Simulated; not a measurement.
**Single-point calculation, with input and output: PbF₄**

System: PbF₄ (I4/mmm, 5 atoms in the cell).
Method: DFT PBE+D3(BJ), scalar-relativistic, plane waves, PAW, no spin polarisation.

The structure derives from an entry of the Crystallography Open Database. Figures and captions count atoms from 1; the log counts them from 0 in places.

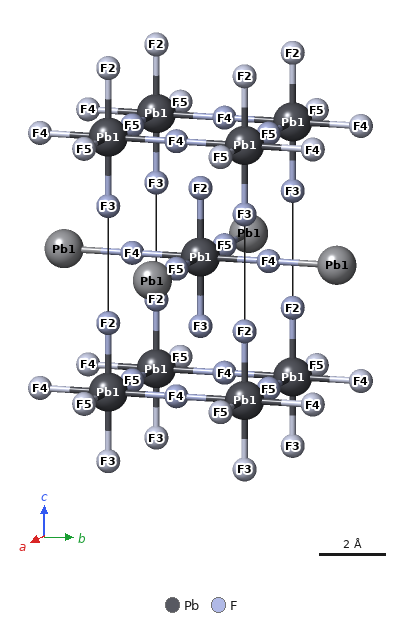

*The structure as given in the input (ball-and-stick view of the cell 2 times as large as that of the calculation, set on its symmetry axes, seen slightly off an axis; neighbours outside the cell are drawn fainter; atoms are numbered from 1 in the order of the input).*

Near neighbours in the crystal (not all of them lie inside the picture): Pb has 6 F at 2.15 to 2.22 Å; F has 1 Pb at 2.15 Å; F has 2 Pb at 2.22 Å.

**Input file**
```yaml
crystal:
  lattice:
    - [-2.2173871413, 2.2173871413, 3.970675154]
    - [2.2173871413, -2.2173871413, 3.970675154]
    - [2.2173871413, 2.2173871413, -3.970675154]
  atoms:
    - { symbol: Pb, position: [0.0, 0.0, 0.0] }
    - { symbol: F, position: [0.2707037565, 0.2707037565, 0.0] }
    - { symbol: F, position: [0.7292962435, 0.7292962435, 0.0] }
    - { symbol: F, position: [0.5, 0.0, 0.5] }
    - { symbol: F, position: [0.0, 0.5, 0.5] }
basis:
  ecutwfc: 520.0
kpoints:
  mp_grid: { grid: [10, 10, 10] }
hamiltonian:
  xc: pbe
  dispersion: d3bj
scf:
  occupations: { method: gaussian, width: 0.05 }
output:
  forces: true
  stress: true
  eigenvalues: true
```

Hardware: 1 thread of Arm Neoverse V1, 24 GiB of memory available, shared host.

Launch command:
```bash
dft run input.yaml --threads 1 --pin off --max-ram 2048MiB --backend cpu --events-out ev --progress --plain --runs-dir out
```

**Log**
```
Engine: dft, aarch64-unknown-linux-gnu
Pseudopotentials: kind: paw
Pseudopotential: Pb, paw, valence charge 14, recommended cutoff 420 eV (normal), Pb.paw
Pseudopotential: F, paw, valence charge 7, recommended cutoff 420 eV (normal), F.paw
Functional definition: PBE
  parameter kappa = 0.804
  parameter beta = 0.06672455060314922
  exchange = pbe_x(kappa = kappa, mu = beta*pi^2/3)
  correlation = pbe_c(beta = beta)
Crystal: 5 atoms, lattice volume = 78.092 Å³
Basis set: ecut = 520 eV, 2099 PW (Γ), exchange–correlation on 80×80×80 points (8 copies of the dense FFT grid, shifted against one another)
Bands: 26, of which v1, the nominal top of the filled ones, is band 21 counted from 1 (20 counted from 0)
Symmetry: 16 space group operations
Space group: I4/mmm (ITA 139), of the structure as read, at distance tolerance 4.3e-5 Å
k-points: 102 of 1000
Non-local potential: Pb, projectors of the file, l = 0: 2, l = 1: 2, l = 2: 2, l = 3: 2
Non-local potential: F, projectors of the file, l = 0: 2, l = 1: 2, l = 2: 1
PAW form: soft (Blöchl's): semilocal exchange-correlation on the pseudo side does not see the compensation charge
PAW one-centre angular grid: Pb, 590 points (default); XC on 64 Gauss nodes
PAW one-centre angular grid: F, 110 points (default); XC on 64 Gauss nodes
Initial density: superposition of atomic densities (neutral atoms: chi_scale 0, normalization atom), corrected by the library's trained network
Initial wavefunctions: pseudopotential atomic-orbital guess
Functional: x = pbe(κ = 0.804, μ = 0.2195149727645171), c = pbe(β = 0.06672455060314922)
SCF iter   1: F=—  HF=-15138.031582 eV  |F-HF|=—  |Δ(HF+E_count)|=         —  Δρ=5.55e-3  dr2=8.36e-3  ethr=1.77e-3  ⟨swp⟩=6.7  Hψ=13067  notcnv=0
preconditioner: auto → none  [insulator: Δε(μ)=0.743 eV  Ē_g=17.020 eV  σ=0.050 eV  W_gap=1.00  n_scr=14 (ndim 8)  ℏωp=27.2 eV  f_vac=0.136  D(μ)=0.00/eV (n_scr^D=0)  ε∞_Penn≈3.6]
SCF iter   2: F=—  HF=-15138.031974 eV  |F-HF|=—  |Δ(HF+E_count)|=   3.91e-4  Δρ=3.43e-3  dr2=6.40e-3  ethr=1.99e-5  ⟨swp⟩=2.1  Hψ=5830  notcnv=0  defer=99
SCF iter   3: F=—  HF=-15138.031275 eV  |F-HF|=—  |Δ(HF+E_count)|=   6.99e-4  Δρ=2.68e-3  dr2=2.90e-3  ethr=1.52e-5  ⟨swp⟩=2.0  Hψ=4034  notcnv=0
automatic band count: iteration 3 solves 25 bands in place of 26: the levels show a gap, and the empty bands left out lie too high to hold charge; the band table lists the bands solved (type scf.n_extra_bands for more)
SCF iter   4: F=—  HF=-15138.030900 eV  |F-HF|=—  |Δ(HF+E_count)|=   3.75e-4  Δρ=9.75e-4  dr2=3.55e-4  ethr=6.90e-6  ⟨swp⟩=1.2  Hψ=2784  notcnv=0
SCF iter   5: F=—  HF=-15138.030836 eV  |F-HF|=—  |Δ(HF+E_count)|=   6.38e-5  Δρ=2.11e-4  dr2=1.44e-5  ethr=8.46e-7  ⟨swp⟩=2.5  Hψ=3912  notcnv=0
SCF iter   6: F=—  HF=-15138.030838 eV  |F-HF|=—  |Δ(HF+E_count)|=   1.85e-6  Δρ=3.70e-5  dr2=3.17e-7  ethr=3.44e-8  ⟨swp⟩=2.6  Hψ=4593  notcnv=0
SCF iter   7: F=-15138.030838 eV  HF=-15138.030838 eV  |F-HF|=2.09e-10  |Δ(HF+E_count)|=   5.86e-7  Δρ=3.47e-6  dr2=8.01e-9  ethr=2.38e-10  ⟨swp⟩=6.8  Hψ=11663  notcnv=0
SCF 1 converged in 7 iterations: F = -15138.030838 eV  dr2 = 8.01e-9
  greatest PAW one-centre occupation: 0.987 electrons in one spin orbital (limit 2), on the Pb atom at site 0 (counted from 0), in its partial waves of l = 2
SCF converged after 7 iterations
Free energy (F): -15138.030838 eV
Harris-Foulkes:  -15138.030838 eV  (|F-HF|=2.09e-10)
Internal energy: -15138.030838 eV  (E = F + TS)
E sigma→0 (E₀):  -15138.030838 eV
Fermi energy:    1.641053 eV
--- Per-component energies (eV) ---
  E_band       = -290.738703
  E_kinetic    = 1104.136042
  E_local      = -3627.222907  (includes V_loc(G=0)·N_el)
  E_nonlocal   = 649.369268
  E_hartree    = 1364.183738
  E_xc         = -530.640343
  E_vxc        = -530.021377  (∫ρ·V_xc dr)
  E_paw        = -11217.934285  (= ΣΔE_a)
  E_vpaw       = -615.371746  (= ΣTr[D̂ρ^β])
  E_aug_tail   = 0.002720  (compensation charges beyond the density's cutoff)
  E_ewald      = -2879.416296
  E_disp       = -0.508774  (pairwise vdW)
  E_smearing   = -0.000000  (= −TS)
  E_closure    = -0.000000  (closes the sum)
  Σ components = -15138.030838   (vs F -15138.030838, Δ=0.00e0)
--- Forces (eV/Å), atoms counted from 1 ---
  atom   1  Pb    -0.00000000     0.00000000     0.00000000
  atom   2  F     -0.00000000    -0.00000000    -1.91902062
  atom   3  F      0.00000000     0.00000000     1.91902062
  atom   4  F      0.00000000     0.00000000     0.00000000
  atom   5  F      0.00000000     0.00000000     0.00000000
  max |Σ_I F_I| component: 6.66e-16 eV/Å
--- Stress (GPa, compression-positive) ---
       -4.150329       0.000000       0.000000
        0.000000      -4.150329       0.000000
        0.000000       0.000000     -15.370137
  P = ⅓ Tr σ = -7.8903 GPa (-78.903 kbar)
--- Band table (eV; the first three rows and the last of 102) ---
  k-point 0: bands = ["-19.4911", "-19.3193", "-18.5464", "-18.1635", "-13.2219", "-13.1791", "-13.1791", "-12.7414", "-12.6550", "-2.7523", "-2.5419", "-2.5419", "-1.4945", "-0.0552", "-0.0552", "0.0373", "0.5365", "0.5365", "0.5385", "1.2221", "1.2221", "1.9908", "12.1471", "12.1471", "12.1688"]
  k-point 1: bands = ["-19.4589", "-19.3009", "-18.5420", "-18.1710", "-13.2255", "-13.1812", "-13.1799", "-12.7705", "-12.7474", "-3.7360", "-2.3426", "-1.5204", "-1.4420", "-0.1262", "-0.0693", "-0.0126", "0.5067", "0.6117", "0.6363", "1.0703", "1.2200", "2.2240", "11.5918", "11.8424", "12.1895"]
  k-point 2: bands = ["-19.3721", "-19.2515", "-18.5314", "-18.1904", "-13.2350", "-13.1865", "-13.1820", "-12.9816", "-12.8497", "-4.6610", "-1.8082", "-1.2942", "-0.5803", "-0.2597", "-0.2508", "0.1040", "0.4378", "0.7743", "0.7896", "0.8088", "1.2115", "2.8067", "11.0196", "11.0615", "11.7253"]
  k-point 101: bands = ["-19.4409", "-19.3253", "-18.4273", "-18.3269", "-13.2208", "-13.1712", "-13.1712", "-12.7647", "-12.6548", "-3.1010", "-2.6712", "-2.6712", "-0.7604", "-0.2426", "-0.1833", "-0.1833", "0.1821", "0.8379", "0.8379", "1.1872", "1.1872", "2.5779", "10.2349", "12.3327", "12.3327"]
```

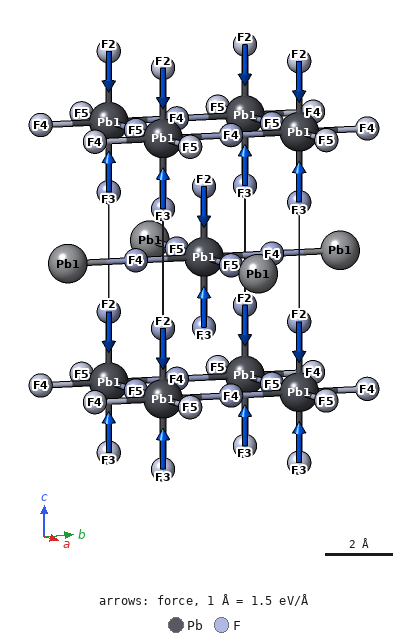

*Forces on the atoms as blue arrows (ball-and-stick view of the cell 2 times as large as that of the calculation, set on its symmetry axes, seen slightly off an axis; neighbours outside the cell are drawn fainter; atoms are numbered from 1 in the order of the input).*

The largest act on F2, F3 (1.92 eV/Å). The geometry is not a stationary point of this energy.

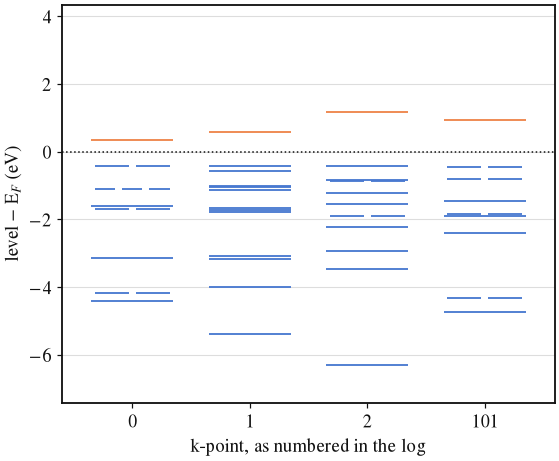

*Kohn–Sham levels near the Fermi level (dotted) at the few k-points that the log prints; levels within 0.02 eV of each other stand side by side.*

Among these points the highest filled and lowest empty levels are 0.77 eV apart; the gap on the full mesh, 0.70 eV, has an edge at a point that isn't printed.

**Key numbers**

```csv
quantity,value
outcome,converged
space group (tolerance 0.01 Å),I4/mmm (139)
electrons treated,42
free energy,−15138.0308 eV
Fermi energy,1.641 eV
gap on the k-point mesh,0.70 eV
pressure,−7.89 GPa
largest force (length of the vector),1.919 eV/Å
wall time,16 s
peak memory,0.5 GiB
```

**Notes**

Spin–orbit coupling is left out, which matters for Pb.
